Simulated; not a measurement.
# Si: Se on a Si site

What does a Se on a Si site cost in Si, and how do its neighbours move? It is set in a cell of 32 host atoms, in the charges +2, +1, 0.

Method: DFT PBEsol, scalar-relativistic, plane waves, PAW.

## Step 1: The system as given

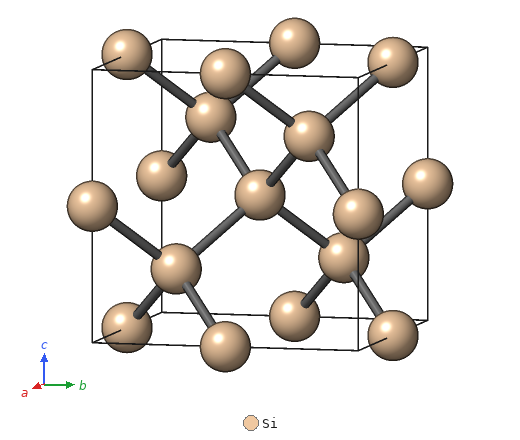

Start, viewed slightly off an axis; silicon light orange. The cell drawn here is the conventional one.

As a file:

```
CELL_PARAMETERS angstrom
0.00000 2.72185 2.72185
2.72185 0.00000 2.72185
2.72185 2.72185 0.00000
ATOMIC_POSITIONS crystal
Si 0.75000 0.75000 0.75000
Si 0.50000 0.50000 0.50000
```

The structure comes from the Materials Project (structure only).

## Step 2: Quick check of gap, pressure and forces

input.yaml reads:

```yaml
crystal:
  lattice:
    - [0.0, 2.72185119, 2.72185119]
    - [2.72185119, 0.0, 2.72185119]
    - [2.72185119, 2.72185119, 0.0]
  atoms:
    - { symbol: Si, position: [0.75, 0.75, 0.75] }
    - { symbol: Si, position: [0.5, 0.5, 0.5] }
basis:
  ecutwfc: 420
kpoints:
  mp_grid: { grid: [6, 6, 6] }
hamiltonian:
  xc: pbesol
scf:
  occupations: { method: gaussian, width: 0.1 }
output:
  forces: true
  stress: true
  eigenvalues: true
```

Launch:

```bash
$ dft run input.yaml --threads 4 --pin off --max-ram 8192MiB --backend cpu --events-out ev --progress --plain --runs-dir out
```

The program printed (excerpt; [...] marks lines left out):

```text
Warning: RAYON_NUM_THREADS=4 ignored (pool sized by the plan → 4); use --threads N
[...]
Pseudopotentials: kind: paw
Pseudopotential: Si, paw, valence charge 4, recommended cutoff 420 eV (normal), Si.paw
Functional definition: PBEsol
[...]
Crystal: 2 atoms, lattice volume = 40.330 Å³
Basis set: ecut = 420 eV, 749 PW (Γ), exchange–correlation on 54×54×54 points (8 copies of the dense FFT grid, shifted against one another)
Bands: 8, of which v1, the nominal top of the filled ones, is band 4 counted from 1 (3 counted from 0)
Symmetry: 48 space group operations
Space group: Fd-3m (ITA 227), of the structure as read, at distance tolerance 3.4e-5 Å
k-points: 16 of 216
[...]
SCF converged after 6 iterations
Free energy (F): -1242.959083 eV
[...]
E sigma→0 (E₀):  -1242.959083 eV
Entropy (-TS):   -0.000000 eV (-0.000 meV/atom)
Fermi energy:    6.410417 eV
[...]
--- Forces (eV/Å), atoms counted from 1 ---
  atom   1  Si    -0.00000000     0.00000000    -0.00000000
  atom   2  Si    -0.00000000     0.00000000    -0.00000000
[...]
--- Stress (GPa, compression-positive) ---
       -0.441901      -0.000000       0.000000
       -0.000000      -0.441901       0.000000
        0.000000      -0.000000      -0.441901
  P = ⅓ Tr σ = -0.4419 GPa (-4.419 kbar)
--- Band table (eV; the first three rows and the last of 16) ---
  k-point 0: bands = ["-5.8255", "6.1153", "6.1153", "6.1153", "8.6284", "8.6284", "8.6284", "9.3443"]
[...]
```

It took 0.32 s on 4 threads of Arm Neoverse V1, shared host; peak memory 0.26 GiB.

The probe gives pressure -0.4 GPa, largest force 0.00 eV/Å, gap on this mesh 0.60 eV. The gap decides the next run's mesh: 8×8×8 points and a smearing of 0.02 eV.

## Step 3: Relaxing cell and atoms

Changes to input.yaml since step 2:

```diff
@@ -11,3 +11,3 @@
 kpoints:
-  mp_grid: { grid: [6, 6, 6] }
+  mp_grid: { grid: [8, 8, 8] }
 hamiltonian:
@@ -15,3 +15,3 @@
 scf:
-  occupations: { method: gaussian, width: 0.1 }
+  occupations: { method: gaussian, width: 0.02 }
 output:
@@ -20 +20,10 @@
   eigenvalues: true
+  write_density: true
+  write_potential: true
+  elf: true
+  volumetric_format: npy
+relax:
+  adjacent_minimum: "off"
+  f_tol: 0.005
+  max_steps: 80
+  cell: { stress_tol: 0.05 }
```

Launch:

```bash
$ dft run input.yaml --threads 4 --pin off --max-ram 8192MiB --backend cpu --events-out ev --progress --plain --runs-dir out
```

The program printed:

```text
Warning: RAYON_NUM_THREADS=4 ignored (pool sized by the plan → 4); use --threads N
Engine: dft, aarch64-unknown-linux-gnu
[... 3 set-up lines as earlier in the session ...]
  exchange = pbesol_x
  correlation = pbesol_c
Crystal: 2 atoms, lattice volume = 40.330 Å³
Basis set: ecut = 420 eV, 749 PW (Γ), exchange–correlation on 54×54×54 points (8 copies of the dense FFT grid, shifted against one another)
Bands: 8, of which v1, the nominal top of the filled ones, is band 4 counted from 1 (3 counted from 0)
[... 2 set-up lines as earlier in the session ...]
k-points: 29 of 512
Non-local potential: Si, projectors of the file, l = 0: 2, l = 1: 2, l = 2: 2
PAW form: soft (Blöchl's): semilocal exchange-correlation on the pseudo side does not see the compensation charge
PAW frozen core: Si, regenerated for the run's functional, and the local potential with it (the file was generated under x = pbe(κ = 0.804, μ = 0.2195149727645171), c = pbe(β = 0.06672455060314922))
PAW one-centre angular grid: Si, 110 points (default); XC on 64 Gauss nodes
Initial density: superposition of atomic densities (neutral atoms: chi_scale 0, normalization atom), corrected by the library's trained network
Initial wavefunctions: pseudopotential atomic-orbital guess
Functional: x = pbesol(κ = 0.804, μ = 0.12345679012345678), c = pbesol(β = 0.046)
SCF iter   1: F=—  HF=-1242.980950 eV  |F-HF|=—  |Δ(HF+E_count)|=         —  Δρ=2.87e-3  dr2=3.78e-3  ethr=1.77e-3  ⟨swp⟩=6.1  Hψ=2110  notcnv=0
preconditioner: auto → none  [insulator: Δε(μ)=0.497 eV  Ē_g=9.392 eV  σ=0.020 eV  W_gap=1.00  n_scr=8 (ndim 8)  ℏωp=16.5 eV  f_vac=0.000  D(μ)=0.00/eV (n_scr^D=0)  ε∞_Penn≈4.1]
SCF iter   2: F=—  HF=-1242.980526 eV  |F-HF|=—  |Δ(HF+E_count)|=   4.24e-4  Δρ=1.09e-3  dr2=4.53e-4  ethr=4.72e-5  ⟨swp⟩=2.5  Hψ=594  notcnv=0
SCF iter   3: F=—  HF=-1242.980504 eV  |F-HF|=—  |Δ(HF+E_count)|=   2.14e-5  Δρ=1.78e-4  dr2=7.82e-6  ethr=5.66e-6  ⟨swp⟩=2.0  Hψ=348  notcnv=0
SCF iter   4: F=—  HF=-1242.980501 eV  |F-HF|=—  |Δ(HF+E_count)|=   3.06e-6  Δρ=1.69e-5  dr2=8.77e-8  ethr=9.77e-8  ⟨swp⟩=2.0  Hψ=328  notcnv=0
iter 5 did not close the SCF: its close was put off for the readings that it lacked (scf_convergence_deferred on its scf_iter line)
SCF iter   5: F=-1242.980501 eV  HF=-1242.980501 eV  |F-HF|=5.42e-10  |Δ(HF+E_count)|=   1.46e-8  Δρ=4.71e-6  dr2=4.98e-9  ethr=1.10e-9  ⟨swp⟩=1.9  Hψ=314  notcnv=0
SCF iter   6: F=-1242.980501 eV  HF=-1242.980501 eV  |F-HF|=1.89e-11  |Δ(HF+E_count)|=  9.55e-10  Δρ=4.58e-7  dr2=5.63e-11  ethr=6.23e-11  ⟨swp⟩=4.9  Hψ=1085  notcnv=0
SCF 1 converged in 6 iterations: F = -1242.980501 eV  dr2 = 5.63e-11
relax step   1: F+E_penalty+E_count = -1242.98050141 eV  Δ(F+E_penalty+E_count) = +0.000e0 eV  max|allowed force component| = 9.252e-18 eV/Å  Δτ_max = 0.0000 Å  P = -0.506 GPa  Ω = 40.330 Å³  (6 SCF iters, dr2 threshold 1.00e-7 eV, accepted)
[... 9 lines left out ...]
relax step   2: F+E_penalty+E_count = -1242.98085909 eV  Δ(F+E_penalty+E_count) = -3.577e-4 eV  max|allowed force component| = 7.980e-17 eV/Å  Δτ_max = 0.0000 Å  P = -0.118 GPa  Ω = 40.161 Å³  energy of the carried Pulay correction = +2.954e-5 eV  (3 SCF iters, dr2 threshold 2.00e-7 eV, accepted)
[... 15 lines left out ...]
relax step   4: F+E_penalty+E_count = -1242.98084310 eV  Δ(F+E_penalty+E_count) = +4.361e-5 eV  max|allowed force component| = 7.575e-17 eV/Å  Δτ_max = 0.0000 Å  P = -0.001 GPa  Ω = 40.111 Å³  stress off target by 9.74e-4 GPa  SCF on the basis re-selected at this cell (its energy is not comparable with the rows above)  (3 SCF iters)
[... 1 line left out ...]
SCF converged after 3 iterations
Free energy (F): -1242.980843 eV
Harris-Foulkes:  -1242.980843 eV  (|F-HF|=2.50e-12)
Internal energy: -1242.980843 eV  (E = F + TS)
E sigma→0 (E₀):  -1242.980843 eV
Fermi energy:    6.420048 eV
--- Per-component energies (eV) ---
  E_band       = 8.680265
  E_kinetic    = 80.539835
  E_local      = -54.725438  (includes V_loc(G=0)·N_el)
  E_nonlocal   = 52.099476
  E_hartree    = 14.663447
  E_xc         = -109.326821
  E_vxc        = -93.621449  (∫ρ·V_xc dr)
  E_paw        = -997.894479  (= ΣΔE_a)
  E_vpaw       = -4.939052  (= ΣTr[D̂ρ^β])
  E_aug_tail   = 0.000012  (compensation charges beyond the density's cutoff)
  E_ewald      = -228.399997
  E_core_change = 0.063121  (= ΣΔE_core)
  E_smearing   = -0.000000  (= −TS)
  E_closure    = 0.000000  (closes the sum)
  Σ components = -1242.980843   (vs F -1242.980843, Δ=0.00e0)
--- Forces (eV/Å), atoms counted from 1 ---
  atom   1  Si     0.00000000     0.00000000     0.00000000
  atom   2  Si    -0.00000000    -0.00000000    -0.00000000
  max |Σ_I F_I| component: 2.78e-17 eV/Å
--- Stress (GPa, compression-positive) ---
       -0.000974       0.000000       0.000000
       -0.000000      -0.000974      -0.000000
        0.000000      -0.000000      -0.000974
  P = ⅓ Tr σ = -0.0010 GPa (-0.010 kbar)
--- Band table (eV; the first three rows and the last of 29) ---
  k-point 0: bands = ["-5.8112", "6.1653", "6.1653", "6.1653", "8.6838", "8.6838", "8.6838", "9.4561"]
  k-point 1: bands = ["-5.6067", "4.5530", "5.8735", "5.8735", "8.6045", "9.1106", "9.1106", "10.8091"]
  k-point 2: bands = ["-5.0095", "2.2171", "5.4014", "5.4014", "8.1181", "9.6238", "9.6238", "12.9904"]
  k-point 28: bands = ["-1.4895", "-1.4895", "2.2683", "2.2683", "10.3403", "10.3403", "11.1030", "11.1030"]
--- Relaxed structure (3 steps of the walk, 3 accepted, 1 SCFs on fresh bases) ---
  F+E_penalty+E_count = -1242.98084310 eV   max|allowed force component| = 7.575e-17 eV/Å   (the final SCF, on the basis selected at the relaxed cell)
  cell:  # Å, volume = 40.1106 Å³
    - [2.675070317270185e-34, 2.716917102413846, 2.716917102413846]
    - [2.716917102413846, 6.3692150411194866e-34, 2.716917102413846]
    - [2.716917102413846, 2.716917102413846, 8.789516756744892e-34]
  atoms:
    - { symbol: Si, position: [0.7499999999999999, 0.7499999999999999, 0.7499999999999999] }
    - { symbol: Si, position: [0.5, 0.5, 0.5] }
```

It took 1.3 s on 4 threads of Arm Neoverse V1, shared host; peak memory 0.29 GiB.

The steps of the relaxation:

| step | energy from step 1 (eV/cell) | largest force component (eV/Å) | pressure (GPa) | volume (Å³) |
| --- | --- | --- | --- | --- |
| 1 | 0.0000 | 0.0000 | -0.51 | 40.33 |
| 2 | -0.0004 | 0.0000 | -0.12 | 40.16 |
| 3 | -0.0004 | 0.0000 | 0.00 | 40.11 |
| 4 | -0.0003 | 0.0000 | 0.00 | 40.11 |

Step 1 is the start. Step 4 repeats the geometry before it on a plane-wave basis chosen anew for that cell, so its energy need not be comparable with the rows above.

Lengths and angles in the start's conventional setting:

|  | before | after | change |
| --- | --- | --- | --- |
| a (Å) | 5.444 | 5.434 | -0.2 % |
| b (Å) | 5.444 | 5.434 | -0.2 % |
| c (Å) | 5.444 | 5.434 | -0.2 % |
| volume (Å³/atom) | 20.16 | 20.06 | -0.5 % |
| shortest distance (Å) | 2.357 | 2.353 | -0.2 % |
| space group (0.01 Å) | Fd-3m | Fd-3m | same |

Forces and stress were held to the start's 48 operations: a distortion of lower symmetry was not tested.

The maps below are laid out on this run's own conventional cell (a, b, c = 5.434, 5.434, 5.434 Å).

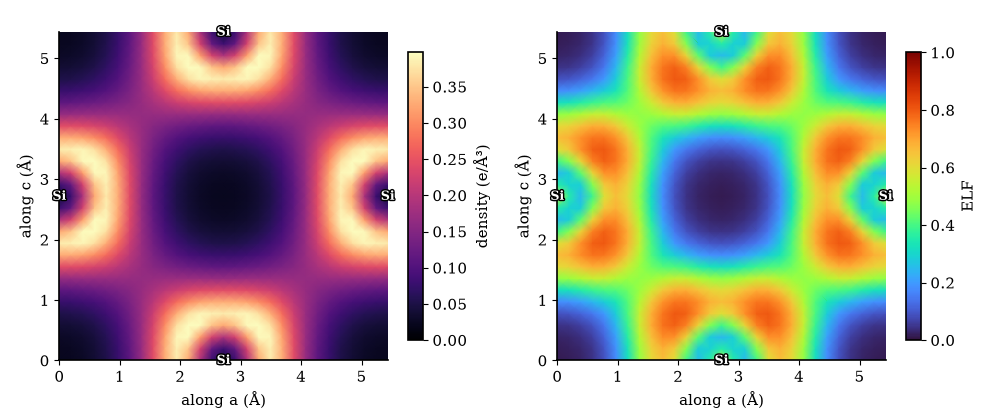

Density (left) and ELF (right) in a lattice plane of the grid's cell (edges 5.43 and 5.43 Å, at 0.000 of the third edge), which holds Si. Only atoms in the plane are labelled. Both are smooth fields of the valence electrons: close to the nuclei they are not physical.

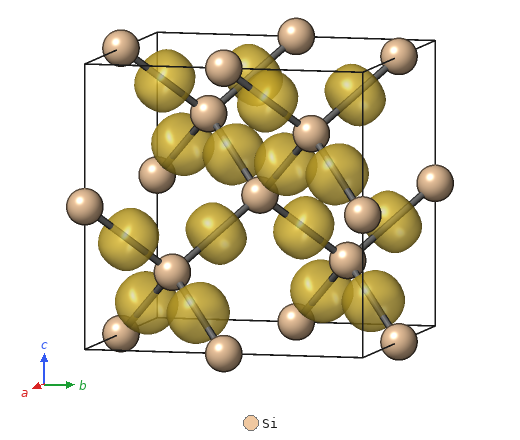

Surface of ELF = 0.85, drawn in one cell.

Outside the cores ELF peaks at 0.95 on the Si–Si line, 1.0 Å from Si.

## Step 4: Changing settings: occupations.method tetrahedron_uncorrected, dr2_threshold 1.0e-09, width left out

input.yaml reads:

```yaml
crystal:
  lattice:
    - [0.0, 2.7169171024, 2.7169171024]
    - [2.7169171024, 0.0, 2.7169171024]
    - [2.7169171024, 2.7169171024, 0.0]
  atoms:
    - { symbol: Si, position: [0.75, 0.75, 0.75] }
    - { symbol: Si, position: [0.5, 0.5, 0.5] }
basis:
  ecutwfc: 420
kpoints:
  mp_grid: { grid: [8, 8, 8] }
hamiltonian:
  xc: pbesol
scf:
  occupations: { method: tetrahedron_uncorrected }
  convergence: { dr2_threshold: 1.0e-09 }
output:
  forces: true
  eigenvalues: true
  stress: true
```

Launch:

```bash
$ dft run input.yaml --threads 4 --pin off --max-ram 8192MiB --backend cpu --events-out ev --progress --plain --runs-dir out
```

The program printed (excerpt; [...] marks lines left out):

```text
Warning: output.stress: scf.convergence.dr2_threshold = 1e-9 eV is looser than the 2e-10 eV advised for a printed stress (1e-10 eV for each atom of the cell: 2). What an SCF threshold leaves in a stress goes as its square root, and in the free energy as the threshold itself, and one [...]
Warning: RAYON_NUM_THREADS=4 ignored (pool sized by the plan → 4); use --threads N
[...]
[... 3 set-up lines as earlier in the session ...]
[...]
Crystal: 2 atoms, lattice volume = 40.111 Å³
[...]
SCF converged after 6 iterations
Free energy (F): -1242.980843 eV
[...]
E sigma→0 (E₀):  -1242.980843 eV
Fermi energy:    6.165274 eV
[...]
--- Forces (eV/Å), atoms counted from 1 ---
  atom   1  Si    -0.00000000    -0.00000000    -0.00000000
  atom   2  Si     0.00000000    -0.00000000     0.00000000
[...]
--- Stress (GPa, compression-positive) ---
       -0.000963       0.000000      -0.000000
        0.000000      -0.000963       0.000000
        0.000000      -0.000000      -0.000963
  P = ⅓ Tr σ = -0.0010 GPa (-0.010 kbar)
--- Band table (eV; the first three rows and the last of 29) ---
  k-point 0: bands = ["-5.8112", "6.1653", "6.1653", "6.1653", "8.6838", "8.6838", "8.6838", "9.4561"]
[...]
```

It took 0.38 s on 4 threads of Arm Neoverse V1, shared host; peak memory 0.27 GiB.

```csv
run,ending,energy change,pressure (GPa),gap (eV),force (eV/Å),cycles,time
step 3,converged,0,0.0,0.51,0.00,-,1.3 s
variant,converged,0.0 meV/atom (σ→0),0.0,0.51,0.00,6,0.38 s
```

The changed input (smearing and convergence setting) leaves the energy the same to the digits printed.

## Step 5: Relaxing again on a mesh for the new cell

Changes to input.yaml since step 3:

```diff
@@ -2,5 +2,5 @@
   lattice:
-    - [0.0, 2.72185119, 2.72185119]
-    - [2.72185119, 0.0, 2.72185119]
-    - [2.72185119, 2.72185119, 0.0]
+    - [0.0, 2.7169171024, 2.7169171024]
+    - [2.7169171024, 0.0, 2.7169171024]
+    - [2.7169171024, 2.7169171024, 0.0]
   atoms:
@@ -11,3 +11,3 @@
 kpoints:
-  mp_grid: { grid: [8, 8, 8] }
+  mp_grid: { grid: [12, 12, 12] }
 hamiltonian:
```

Launch:

```bash
$ dft run input.yaml --threads 4 --pin off --max-ram 8192MiB --backend cpu --events-out ev --progress --plain --runs-dir out
```

The program printed (excerpt; [...] marks lines left out):

```text
Warning: RAYON_NUM_THREADS=4 ignored (pool sized by the plan → 4); use --threads N
[...]
[... 3 set-up lines as earlier in the session ...]
[...]
Crystal: 2 atoms, lattice volume = 40.111 Å³
Basis set: ecut = 420 eV, 749 PW (Γ), exchange–correlation on 54×54×54 points (8 copies of the dense FFT grid, shifted against one another)
[...]
--- Relaxed structure (1 steps of the walk, 1 accepted, 1 SCFs on fresh bases) ---
  F+E_penalty+E_count = -1242.98496677 eV   max|allowed force component| = 3.469e-18 eV/Å   (the final SCF, on the basis selected at the relaxed cell)
  cell:  # Å, volume = 40.1106 Å³
    - [0.0, 2.7169171024, 2.7169171024]
    - [2.7169171024, 0.0, 2.7169171024]
    - [2.7169171024, 2.7169171024, 0.0]
  atoms:
    - { symbol: Si, position: [0.7500000000000001, 0.7500000000000001, 0.7500000000000001] }
    - { symbol: Si, position: [0.5000000000000001, 0.5000000000000001, 0.5000000000000001] }
```

Run time: 1.4 s. Hardware: 4 threads of Arm Neoverse V1, shared host; peak memory 0.32 GiB.

Step by step:

| step | energy from step 1 (eV/cell) | largest force component (eV/Å) | pressure (GPa) | volume (Å³) |
| --- | --- | --- | --- | --- |
| 1 | 0.0000 | 0.0000 | -0.01 | 40.11 |
| 2 | 0.0000 | 0.0000 | -0.01 | 40.11 |

Step 1 is the start. Step 2 repeats the geometry before it on a plane-wave basis chosen anew for that cell, so its energy need not be comparable with the rows above.

Lengths and angles in the start's conventional setting:

|  | before | after | change |
| --- | --- | --- | --- |
| a (Å) | 5.434 | 5.434 | 0.0 % |
| b (Å) | 5.434 | 5.434 | 0.0 % |
| c (Å) | 5.434 | 5.434 | 0.0 % |
| volume (Å³/atom) | 20.06 | 20.06 | 0.0 % |
| shortest distance (Å) | 2.353 | 2.353 | 0.0 % |
| space group (0.01 Å) | Fd-3m | Fd-3m | same |

The run keeps the 48 symmetry operations of the start, so it could not have lowered the symmetry.

Axes a, b and c in the maps are those of this run's conventional cell (a, b, c = 5.434, 5.434, 5.434 Å).

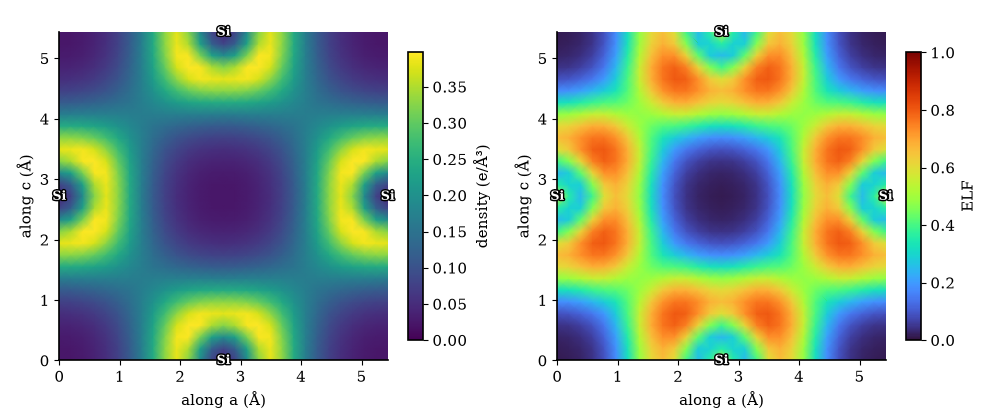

Density (left) and ELF (right) in a lattice plane of the grid's cell (edges 5.43 and 5.43 Å, at 0.000 of the third edge), which holds Si. Only atoms in the plane are labelled. Both are smooth fields of the valence electrons: close to the nuclei they are not physical.

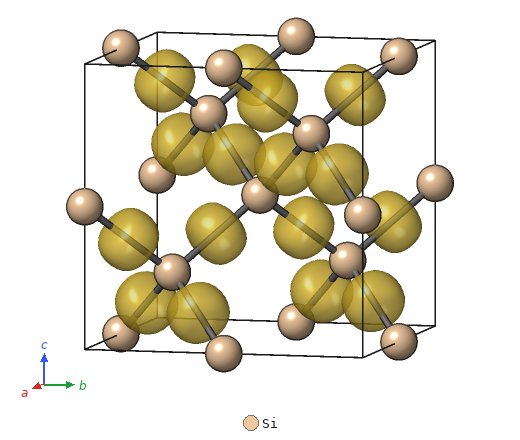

Surface of ELF = 0.85, drawn in one cell.

Maxima of ELF outside the ion cores: 0.95 on the Si–Si line, 1.0 Å from Si.

(Continued in part 2 of 4.)
